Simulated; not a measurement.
# Single-point calculation, with input and output: TiAl

The run: single-point calculation of TiAl (16 atoms in the cell). Method and program: DFT, PBEsol, plane waves, PAW, no spin polarisation.

The structure derives from an entry of the Crystallography Open Database. Figures and captions count atoms from 1; the log counts them from 0 in places.

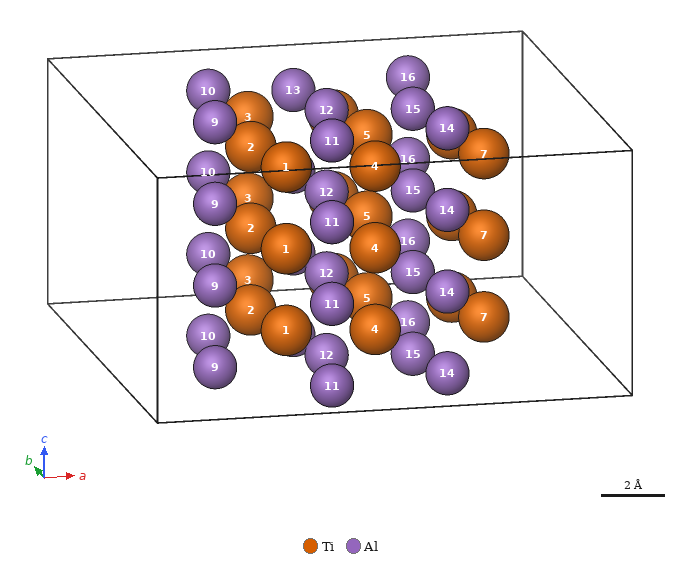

**Figure 1.** The structure as given in the input (spheres-only view of the 3 repeat of the cell, with the vacuum cut short, seen slightly off an axis; atoms are numbered from 1 in the order of the input). An atom can appear more than once, as a periodic image.

Input:
```yaml
crystal:
  lattice:
    - [16.9, 0.0, 0.0]
    - [0.0, 17.2, 0.0]
    - [0.0, 0.0, 2.7195345579]
  atoms:
    - { symbol: Ti, position: [0.3635671274, 0.3659651576, 0.5] }
    - { symbol: Ti, position: [0.3323953234, 0.5296130033, 0.5] }
    - { symbol: Ti, position: [0.3783538301, 0.7490898019, 0.5] }
    - { symbol: Ti, position: [0.5301066112, 0.3352945759, 0.5] }
    - { symbol: Ti, position: [0.5686098036, 0.5673948865, 0.5] }
    - { symbol: Ti, position: [0.5395314618, 0.7240007962, 0.5] }
    - { symbol: Ti, position: [0.7535078664, 0.380449965, 0.5] }
    - { symbol: Ti, position: [0.7279829435, 0.5388107181, 0.5] }
    - { symbol: Al, position: [0.2379151186, 0.4253011263, 0.0] }
    - { symbol: Al, position: [0.279007767, 0.6564630312, 0.0] }
    - { symbol: Al, position: [0.4238968213, 0.2424831778, 0.0] }
    - { symbol: Al, position: [0.4660222013, 0.4666335964, 0.0] }
    - { symbol: Al, position: [0.4384603466, 0.6261256528, 0.0] }
    - { symbol: Al, position: [0.6592170749, 0.2828462693, 0.0] }
    - { symbol: Al, position: [0.6283574398, 0.4395020706, 0.0] }
    - { symbol: Al, position: [0.6730682632, 0.6700261711, 0.0] }
kpoints:
  mp_grid: { grid: [1, 1, 17] }
hamiltonian:
  xc: pbesol
scf:
  occupations: { method: fermi_dirac, width: 0.01 }
  mixing: { algorithm: anderson, beta: 0.1, ndim: 8 }
output:
  forces: true
  eigenvalues: true
  stress: true
accuracy: high
```

Launch command:
```bash
dft run input.yaml --threads 4 --pin off --max-ram 11264MiB --backend cpu --events-out ev --progress --plain --runs-dir out
```

The program's output:
```
Engine: dft, aarch64-unknown-linux-gnu
Pseudopotentials: kind: paw
Pseudopotential: Ti, paw, valence charge 12, recommended cutoff 420 eV (normal), Ti.paw
Pseudopotential: Al, paw, valence charge 3, recommended cutoff 420 eV (normal), Al.paw
Functional definition: PBEsol
  exchange = pbesol_x
  correlation = pbesol_c
Crystal: 16 atoms, lattice volume = 790.514 Å³
Basis set: ecut = 420 eV, 15593 PW (Γ), exchange–correlation on 256×270×48 points (8 copies of the dense FFT grid, shifted against one another)
Bands: 76, of which v1, the nominal top of the filled ones, is band 60 counted from 1 (59 counted from 0)
Symmetry: 2 space group operations
Space group: Pm (ITA 6), of the structure as read, at distance tolerance 9.2e-5 Å
k-points: 9 of 17
Non-local potential: Ti, projectors of the file, l = 0: 3, l = 1: 2, l = 2: 3, l = 3: 1
Non-local potential: Al, projectors of the file, l = 0: 2, l = 1: 2, l = 2: 1
PAW form: soft (Blöchl's): semilocal exchange-correlation on the pseudo side does not see the compensation charge
PAW frozen core: Ti, regenerated for the run's functional, and the local potential with it (the file was generated under x = pbe(κ = 0.804, μ = 0.2195149727645171), c = pbe(β = 0.06672455060314922))
PAW frozen core: Al, regenerated for the run's functional, and the local potential with it (the file was generated under x = pbe(κ = 0.804, μ = 0.2195149727645171), c = pbe(β = 0.06672455060314922))
PAW one-centre angular grid: Ti, 590 points (default); XC on 64 Gauss nodes
PAW one-centre angular grid: Al, 110 points (default); XC on 64 Gauss nodes
Initial density: superposition of atomic densities (neutral atoms: chi_scale 0, normalization atom), corrected by the library's trained network
Initial wavefunctions: pseudopotential atomic-orbital guess
Functional: x = pbesol(κ = 0.804, μ = 0.12345679012345678), c = pbesol(β = 0.046)
SCF iter   1: F=—  HF=-23980.879625 eV  |F-HF|=—  |Δ(HF+E_count)|=         —  Δρ=1.12e-2  dr2=9.28e0  ethr=1.77e-3  ⟨swp⟩=10.1  Hψ=3198  notcnv=0  defer=7
preconditioner: auto → LDOS  [insulator: Δε(μ)=0.029 eV  Ē_g=3.428 eV  σ=0.010 eV  W_gap=0.53  n_scr=92 (ndim 8)  ℏωp=9.9 eV  f_vac=0.543  D(μ)=21.17/eV (n_scr^D=110)  ε∞_Penn≈9.3  β=0.1 kept]
SCF iter   2: F=—  HF=-23980.824809 eV  |F-HF|=—  |Δ(HF+E_count)|=   5.48e-2  Δρ=9.52e-3  dr2=6.56e0  ethr=1.77e-3  ⟨swp⟩=1.0  Hψ=792  notcnv=0  defer=9  κ⁻¹=1.0e0(r=1)
SCF iter   3: F=—  HF=-23980.680416 eV  |F-HF|=—  |Δ(HF+E_count)|=   1.44e-1  Δρ=4.04e-3  dr2=5.58e-1  ethr=1.77e-3  ⟨swp⟩=2.0  Hψ=713  notcnv=0  defer=9  κ⁻¹=1.9e-4(r=2)
SCF iter   4: F=—  HF=-23980.686099 eV  |F-HF|=—  |Δ(HF+E_count)|=   5.68e-3  Δρ=3.98e-3  dr2=4.07e-1  ethr=4.65e-4  ⟨swp⟩=1.0  Hψ=646  notcnv=0  defer=35  κ⁻¹=7.1e-5(r=3)
SCF iter   5: F=—  HF=-23980.701760 eV  |F-HF|=—  |Δ(HF+E_count)|=   1.57e-2  Δρ=4.62e-3  dr2=1.47e0  ethr=3.39e-4  ⟨swp⟩=2.1  Hψ=802  notcnv=0  defer=38  κ⁻¹=2.3e-5(r=4)
SCF iter   6: F=—  HF=-23980.671986 eV  |F-HF|=—  |Δ(HF+E_count)|=   2.98e-2  Δρ=2.11e-3  dr2=8.35e-2  ethr=3.39e-4  ⟨swp⟩=3.0  Hψ=831  notcnv=0  defer=46  κ⁻¹=9.6e-6(r=5)
SCF iter   7: F=—  HF=-23980.672783 eV  |F-HF|=—  |Δ(HF+E_count)|=   7.96e-4  Δρ=1.71e-3  dr2=4.87e-2  ethr=6.96e-5  ⟨swp⟩=2.0  Hψ=752  notcnv=0  defer=56  κ⁻¹=9.0e-6(r=6)
SCF iter   8: F=—  HF=-23980.673917 eV  |F-HF|=—  |Δ(HF+E_count)|=   1.13e-3  Δρ=1.39e-3  dr2=2.84e-2  ethr=4.06e-5  ⟨swp⟩=2.0  Hψ=721  notcnv=0  defer=60  κ⁻¹=6.9e-7(r=7)
SCF iter   9: F=—  HF=-23980.675738 eV  |F-HF|=—  |Δ(HF+E_count)|=   1.82e-3  Δρ=9.29e-4  dr2=2.75e-2  ethr=2.37e-5  ⟨swp⟩=2.3  Hψ=764  notcnv=0  defer=61  κ⁻¹=1.9e-7(r=7)
SCF iter  10: F=—  HF=-23980.675212 eV  |F-HF|=—  |Δ(HF+E_count)|=   5.27e-4  Δρ=4.23e-4  dr2=1.34e-3  ethr=2.29e-5  ⟨swp⟩=2.1  Hψ=726  notcnv=0  defer=61  κ⁻¹=6.2e-7(r=7)
SCF iter  11: F=—  HF=-23980.675342 eV  |F-HF|=—  |Δ(HF+E_count)|=   1.31e-4  Δρ=2.84e-4  dr2=3.42e-3  ethr=1.12e-6  ⟨swp⟩=2.6  Hψ=1123  notcnv=0  defer=34  κ⁻¹=3.3e-6(r=7)
automatic band count: iteration 11 solves 73 bands in place of 76: the levels show a gap, and the empty bands left out lie too high to hold charge; the band table lists the bands solved (type scf.n_extra_bands for more)
SCF iter  12: F=—  HF=-23980.675340 eV  |F-HF|=—  |Δ(HF+E_count)|=   2.34e-6  Δρ=1.46e-4  dr2=2.01e-4  ethr=1.12e-6  ⟨swp⟩=3.7  Hψ=1193  notcnv=0  defer=61  κ⁻¹=3.2e-6(r=7)
automatic band count: iteration 12 solves 76 bands in place of 73: the levels no longer show a gap clear of their residuals, so the SCF keeps every band
SCF iter  13: F=—  HF=-23980.675336 eV  |F-HF|=—  |Δ(HF+E_count)|=   3.86e-6  Δρ=1.26e-4  dr2=1.27e-4  ethr=1.67e-7  ⟨swp⟩=1.7  Hψ=831  notcnv=0  defer=61  κ⁻¹=1.6e-5(r=7)
SCF iter  14: F=—  HF=-23980.675375 eV  |F-HF|=—  |Δ(HF+E_count)|=   3.86e-5  Δρ=6.80e-5  dr2=5.56e-5  ethr=1.06e-7  ⟨swp⟩=2.1  Hψ=866  notcnv=0  defer=61  κ⁻¹=1.4e-6(r=7)
SCF iter  15: F=—  HF=-23980.675291 eV  |F-HF|=—  |Δ(HF+E_count)|=   8.41e-5  Δρ=6.14e-5  dr2=2.52e-5  ethr=4.64e-8  ⟨swp⟩=1.3  Hψ=626  notcnv=0  defer=61  κ⁻¹=2.3e-6(r=7)
SCF iter  16: F=—  HF=-23980.675292 eV  |F-HF|=—  |Δ(HF+E_count)|=   1.63e-6  Δρ=5.33e-5  dr2=1.45e-5  ethr=2.10e-8  ⟨swp⟩=2.0  Hψ=752  notcnv=0  defer=61  κ⁻¹=2.8e-6(r=7)
SCF iter  17: F=—  HF=-23980.675301 eV  |F-HF|=—  |Δ(HF+E_count)|=   9.13e-6  Δρ=2.26e-5  dr2=5.30e-6  ethr=1.21e-8  ⟨swp⟩=2.0  Hψ=833  notcnv=0  defer=61  κ⁻¹=3.7e-6(r=7)
SCF iter  18: F=—  HF=-23980.675302 eV  |F-HF|=—  |Δ(HF+E_count)|=   7.25e-7  Δρ=1.69e-5  dr2=2.76e-6  ethr=4.42e-9  ⟨swp⟩=1.9  Hψ=741  notcnv=0  defer=61  κ⁻¹=2.4e-6(r=7)
SCF iter  19: F=—  HF=-23980.675304 eV  |F-HF|=—  |Δ(HF+E_count)|=   1.43e-6  Δρ=1.12e-5  dr2=1.76e-6  ethr=2.30e-9  ⟨swp⟩=2.9  Hψ=1267  notcnv=0  defer=61  κ⁻¹=1.1e-4(r=7)
SCF iter  20: F=—  HF=-23980.675303 eV  |F-HF|=—  |Δ(HF+E_count)|=   1.74e-7  Δρ=8.70e-6  dr2=9.15e-7  ethr=1.47e-9  ⟨swp⟩=1.2  Hψ=625  notcnv=0  defer=61  κ⁻¹=2.3e-4(r=7)
SCF iter  21: F=—  HF=-23980.675304 eV  |F-HF|=—  |Δ(HF+E_count)|=   1.03e-7  Δρ=7.26e-6  dr2=6.27e-7  ethr=7.63e-10  ⟨swp⟩=1.2  Hψ=625  notcnv=0  defer=61  κ⁻¹=4.8e-5(r=7)
SCF iter  22: F=—  HF=-23980.675304 eV  |F-HF|=—  |Δ(HF+E_count)|=   2.75e-7  Δρ=4.37e-6  dr2=1.66e-7  ethr=5.23e-10  ⟨swp⟩=2.1  Hψ=769  notcnv=0  defer=61  κ⁻¹=4.8e-5(r=7)
iter 23 met the thresholds in force, and the SCF goes on for the forces or the stress (scf.convergence.dr2_threshold)
SCF iter  23: F=-23980.675304 eV  HF=-23980.675304 eV  |F-HF|=1.50e-8  |Δ(HF+E_count)|=   5.55e-9  Δρ=3.30e-6  dr2=8.89e-8  ethr=8.33e-11  ⟨swp⟩=21.7  Hψ=3953  notcnv=0  κ⁻¹=6.3e-5(r=7)
SCF iter  24: F=—  HF=-23980.675304 eV  |F-HF|=—  |Δ(HF+E_count)|=   1.02e-8  Δρ=2.48e-6  dr2=4.62e-8  ethr=7.41e-11  ⟨swp⟩=1.3  Hψ=627  notcnv=0  κ⁻¹=1.2e-4(r=7)
SCF iter  25: F=—  HF=-23980.675304 eV  |F-HF|=—  |Δ(HF+E_count)|=   2.61e-9  Δρ=2.05e-6  dr2=2.62e-8  ethr=3.85e-11  ⟨swp⟩=2.0  Hψ=740  notcnv=0  κ⁻¹=8.6e-5(r=7)
SCF iter  26: F=—  HF=-23980.675304 eV  |F-HF|=—  |Δ(HF+E_count)|=   1.74e-9  Δρ=1.86e-6  dr2=1.65e-8  ethr=2.18e-11  ⟨swp⟩=1.0  Hψ=623  notcnv=0  κ⁻¹=4.2e-5(r=7)
SCF iter  27: F=—  HF=-23980.675304 eV  |F-HF|=—  |Δ(HF+E_count)|=   1.16e-8  Δρ=1.35e-6  dr2=1.07e-8  ethr=1.38e-11  ⟨swp⟩=1.8  Hψ=642  notcnv=0  κ⁻¹=3.0e-4(r=7)
SCF iter  28: F=—  HF=-23980.675304 eV  |F-HF|=—  |Δ(HF+E_count)|=   1.04e-8  Δρ=8.97e-7  dr2=6.96e-9  ethr=8.90e-12  ⟨swp⟩=1.9  Hψ=684  notcnv=0  κ⁻¹=2.7e-5(r=7)
SCF iter  29: F=—  HF=-23980.675304 eV  |F-HF|=—  |Δ(HF+E_count)|=   2.29e-9  Δρ=6.00e-7  dr2=6.25e-9  ethr=5.80e-12  ⟨swp⟩=2.0  Hψ=958  notcnv=0  κ⁻¹=1.7e-4(r=7)
SCF iter  30: F=—  HF=-23980.675304 eV  |F-HF|=—  |Δ(HF+E_count)|=  1.96e-10  Δρ=4.04e-7  dr2=2.17e-9  ethr=5.21e-12  ⟨swp⟩=2.0  Hψ=695  notcnv=0  κ⁻¹=1.7e-4(r=7)
SCF iter  31: F=—  HF=-23980.675304 eV  |F-HF|=—  |Δ(HF+E_count)|=  2.18e-10  Δρ=3.05e-7  dr2=1.45e-9  ethr=1.81e-12  ⟨swp⟩=1.3  Hψ=639  notcnv=0  κ⁻¹=2.4e-4(r=7)
SCF iter  32: F=—  HF=-23980.675304 eV  |F-HF|=—  |Δ(HF+E_count)|=  8.73e-11  Δρ=2.91e-7  dr2=8.12e-10  ethr=1.21e-12  ⟨swp⟩=2.0  Hψ=697  notcnv=0  κ⁻¹=1.4e-4(r=7)
SCF iter  33: F=—  HF=-23980.675304 eV  |F-HF|=—  |Δ(HF+E_count)|=  2.76e-10  Δρ=1.96e-7  dr2=6.04e-10  ethr=1.00e-12  ⟨swp⟩=2.2  Hψ=753  notcnv=0  κ⁻¹=1.8e-4(r=7)
SCF iter  34: F=—  HF=-23980.675304 eV  |F-HF|=—  |Δ(HF+E_count)|=  2.18e-11  Δρ=1.79e-7  dr2=4.01e-10  ethr=1.00e-12  ⟨swp⟩=1.1  Hψ=624  notcnv=0  κ⁻¹=7.8e-4(r=7)
SCF iter  35: F=—  HF=-23980.675304 eV  |F-HF|=—  |Δ(HF+E_count)|=  6.18e-11  Δρ=1.70e-7  dr2=3.08e-10  ethr=1.00e-12  ⟨swp⟩=1.2  Hψ=625  notcnv=0  κ⁻¹=1.3e-4(r=7)
SCF iter  36: F=—  HF=-23980.675304 eV  |F-HF|=—  |Δ(HF+E_count)|=  2.18e-11  Δρ=1.78e-7  dr2=2.04e-10  ethr=1.00e-12  ⟨swp⟩=1.4  Hψ=647  notcnv=0  κ⁻¹=9.7e-5(r=7)
SCF iter  37: F=-23980.675304 eV  HF=-23980.675304 eV  |F-HF|=7.28e-11  |Δ(HF+E_count)|=  4.00e-11  Δρ=1.62e-7  dr2=1.56e-10  ethr=1.00e-12  ⟨swp⟩=4.9  Hψ=1714  notcnv=0
SCF 1 converged in 37 iterations: F = -23980.675304 eV  dr2 = 1.56e-10
  greatest PAW one-centre occupation: 0.999 electrons in one spin orbital (limit 2), on the Ti atom at site 0 (counted from 0), in its partial waves of l = 0
```

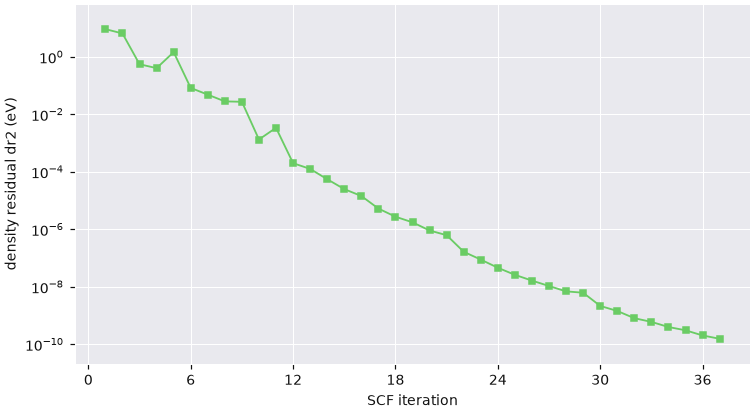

**Figure 2.** Convergence of the self-consistent field: density residual dr2 against the SCF iteration. The residual falls unevenly and jumps up by a factor of two or more 2 times on the way down.

```
SCF converged after 37 iterations
Stability not checked: this state was not tested for a lower state beside it, because the mixer in use, unlike msr1, does not test its closes by its own steps (another_mixer; see scf.mixing.algorithm and scf.lower_state_search)
Free energy (F): -23980.675304 eV
Harris-Foulkes:  -23980.675304 eV  (|F-HF|=7.28e-11)
Internal energy: -23980.670305 eV  (E = F + TS)
E sigma→0 (E₀):  -23980.672804 eV
Entropy (-TS):   -0.004999 eV (-0.312 meV/atom)
Fermi energy:    0.915785 eV
--- Per-component energies (eV) ---
  E_band       = -2502.239810
  E_kinetic    = 2364.412174
  E_local      = -50292.838297  (includes V_loc(G=0)·N_el)
  E_nonlocal   = 172.102737
  E_hartree    = 23926.164731
  E_xc         = -1081.320406
  E_vxc        = -1195.144146  (∫ρ·V_xc dr)
  E_paw        = -11825.101956  (= ΣΔE_a)
  E_vpaw       = -1403.102433  (= ΣTr[D̂ρ^β])
  E_aug_tail   = 0.000910  (compensation charges beyond the density's cutoff)
  E_ewald      = 12754.641616
  E_core_change = 1.268187  (= ΣΔE_core)
  E_smearing   = -0.004999  (= −TS)
  E_closure    = 0.000000  (closes the sum)
  Σ components = -23980.675304   (vs F -23980.675304, Δ=0.00e0)
--- Forces (eV/Å), atoms counted from 1 ---
  atom   1  Ti     0.00091701     0.00108878     0.00000000
  atom   2  Ti    -0.01325970     0.01133045     0.00000000
  atom   3  Ti     0.00646931     0.00178996     0.00000000
  atom   4  Ti     0.01161192    -0.01241951    -0.00000000
  atom   5  Ti    -0.01356136    -0.01272841    -0.00000000
  atom   6  Ti     0.00807466     0.01541574     0.00000000
  atom   7  Ti     0.00146822     0.00594958     0.00000000
  atom   8  Ti     0.01569806     0.00795338     0.00000000
  atom   9  Al    -0.00061263    -0.00259634    -0.00000000
  atom  10  Al    -0.00076406    -0.00711578    -0.00000000
  atom  11  Al    -0.00222446     0.00071478     0.00000000
  atom  12  Al     0.00109928    -0.00144400    -0.00000000
  atom  13  Al     0.00500882    -0.00892957    -0.00000000
  atom  14  Al    -0.00701943    -0.00082060    -0.00000000
  atom  15  Al    -0.00936053     0.00553736     0.00000000
  atom  16  Al    -0.00353800    -0.00371763    -0.00000000
  max |Σ_I F_I| component: 8.20e-6 eV/Å
--- Stress (GPa, compression-positive) ---
        0.006646       0.011285       0.000000
        0.011285       0.005889      -0.000000
        0.000000      -0.000000      -0.034848
  P = ⅓ Tr σ = -0.0074 GPa (-0.074 kbar)
--- Band table (eV; the first three rows and the last of 9) ---
  k-point 0: bands = ["-55.6529", "-55.6526", "-55.5566", "-55.5535", "-55.3949", "-55.3324", "-55.3269", "-55.2696", "-32.2924", "-32.2920", "-32.1719", "-32.1272", "-32.0942", "-32.0925", "-31.9244", "-31.9098", "-31.8505", "-31.8442", "-31.8238", "-31.8124", "-31.6995", "-31.6570", "-31.6558", "-31.6521", "-31.5126", "-31.5115", "-31.4848", "-31.4841", "-31.3194", "-31.2457", "-31.2434", "-31.2331", "-7.8714", "-7.1175", "-6.1092", "-5.9982", "-5.5394", "-5.2224", "-4.8917", "-4.5655", "-3.2778", "-2.6697", "-2.2393", "-1.9768", "-1.6204", "-1.3502", "-1.2285", "-1.0925", "-0.8160", "-0.4149", "-0.3298", "-0.0407", "0.0069", "0.1457", "0.1894", "0.2582", "0.3416", "0.3645", "0.4718", "0.5604", "0.6857", "0.7818", "0.8226", "0.9131", "1.2087", "1.3662", "1.3835", "1.3945", "1.7256", "2.1519", "2.2669", "2.3295", "2.4228", "2.8338", "2.8399", "2.9553"]
  k-point 1: bands = ["-55.6500", "-55.6497", "-55.5537", "-55.5506", "-55.3919", "-55.3295", "-55.3240", "-55.2666", "-32.2897", "-32.2893", "-32.1691", "-32.1245", "-32.0914", "-32.0896", "-31.9214", "-31.9069", "-31.8478", "-31.8414", "-31.8213", "-31.8100", "-31.6970", "-31.6545", "-31.6534", "-31.6496", "-31.5355", "-31.5343", "-31.5072", "-31.5065", "-31.3423", "-31.2686", "-31.2662", "-31.2561", "-7.8020", "-7.0515", "-6.0418", "-5.9318", "-5.4775", "-5.1620", "-4.8334", "-4.5067", "-3.2028", "-2.6021", "-2.1679", "-1.9085", "-1.5503", "-1.2890", "-1.1614", "-1.0312", "-0.7456", "-0.3855", "-0.2859", "0.0224", "0.0258", "0.1988", "0.2446", "0.2817", "0.3768", "0.4168", "0.5255", "0.6288", "0.7251", "0.8287", "0.8300", "0.9065", "1.2292", "1.3657", "1.3969", "1.4193", "1.7382", "2.1103", "2.2195", "2.2400", "2.4255", "2.6829", "2.6858", "2.8350"]
  k-point 2: bands = ["-55.6416", "-55.6413", "-55.5453", "-55.5422", "-55.3834", "-55.3210", "-55.3156", "-55.2581", "-32.2820", "-32.2815", "-32.1609", "-32.1169", "-32.0833", "-32.0816", "-31.9126", "-31.8987", "-31.8400", "-31.8336", "-31.8141", "-31.8031", "-31.6896", "-31.6474", "-31.6466", "-31.6426", "-31.6008", "-31.5994", "-31.5710", "-31.5702", "-31.4076", "-31.3339", "-31.3311", "-31.3215", "-7.5956", "-6.8552", "-5.8442", "-5.7325", "-5.2934", "-4.9828", "-4.6602", "-4.3319", "-2.9843", "-2.4075", "-1.9628", "-1.7172", "-1.3513", "-1.1136", "-0.9719", "-0.8618", "-0.5465", "-0.3112", "-0.1687", "0.0569", "0.1906", "0.3441", "0.3569", "0.4018", "0.4729", "0.5719", "0.6702", "0.8031", "0.8251", "0.8620", "0.8750", "0.9844", "1.2841", "1.3606", "1.4081", "1.5022", "1.7523", "1.9436", "2.0142", "2.1545", "2.3345", "2.4381", "2.5574", "2.6192"]
  k-point 8: bands = ["-55.5658", "-55.5655", "-55.4697", "-55.4669", "-55.3069", "-55.2447", "-55.2397", "-55.1814", "-32.2125", "-32.2122", "-32.1631", "-32.1606", "-32.1203", "-32.1182", "-32.0882", "-32.0484", "-32.0104", "-32.0091", "-31.9695", "-31.8947", "-31.8879", "-31.8828", "-31.8334", "-31.8251", "-31.7702", "-31.7636", "-31.7490", "-31.7406", "-31.6234", "-31.5838", "-31.5822", "-31.5790", "-3.9526", "-3.5566", "-2.9597", "-2.8549", "-2.4608", "-2.3073", "-2.2611", "-1.9726", "-1.9680", "-1.6062", "-1.4915", "-1.3371", "-1.2028", "-1.0476", "-0.9792", "-0.9577", "-0.8559", "-0.7783", "-0.6830", "0.0585", "0.1279", "0.2285", "0.4914", "0.5383", "0.6887", "0.9544", "1.0873", "1.1891", "1.2965", "1.3183", "1.3695", "1.5025", "1.5808", "1.8046", "1.8614", "1.9912", "2.0405", "2.3047", "2.3575", "2.5016", "2.6143", "2.8898", "2.8954", "2.9334"]
```

Key numbers:

| quantity | value |
| --- | --- |
| outcome | converged |
| electrons treated | 120 |
| free energy | −23980.6753 eV |
| Fermi energy | 0.916 eV |
| gap on the k-point mesh | none (metallic) |
| largest force (length of the vector) | 0.019 eV/Å |
| hardware | 4 threads of Arm Neoverse N1, 24 GiB of memory available, shared host |
| wall time | 85 s (CPU time 5.5 min) |
| peak memory | 1.7 GiB |

Settings chosen away from the usual ones: scf.occupations.method set to fermi_dirac (from gaussian); scf.occupations.width set to 0.01 (from 0.05); accuracy set to high; scf.mixing.algorithm set to anderson; scf.mixing.beta set to 0.1; scf.mixing.ndim set to 8; basis.ecutwfc removed.
